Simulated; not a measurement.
# CaO: thermal expansion from first principles

Lime (CaO, space group Fm3̄m, No. 225), a = 4.831 Å. Computed with PBE phonons from the program in the quasi-harmonic approximation.

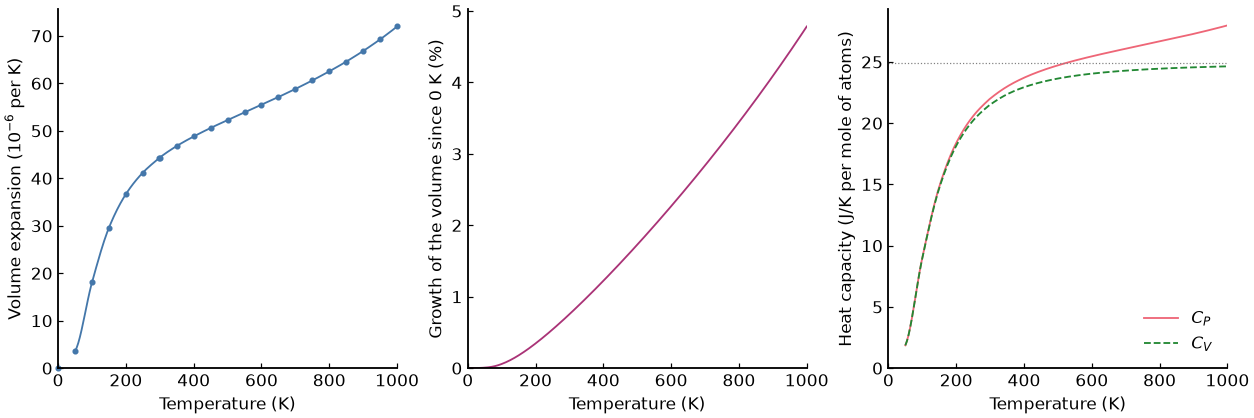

At 300 K the volume grows by 44.4 × 10⁻⁶ per kelvin, which is 14.8 × 10⁻⁶ for a length. From 0 to 1000 K the volume grows by 4.78 % in all. At 1000 K the heat capacity at constant pressure exceeds that at constant volume by 3.3 J/K per mole of atoms. These are quasi-harmonic values: phonons at several volumes, no other anharmonic effects.

The run (DFPT phonons and thermal expansion, PBE, CaO, 2 atoms, k-mesh 8×8×8, cutoff 487.2 eV, q-mesh 4×4×4) took 7.3 min on 4 threads of Arm Neoverse V1, shared host.
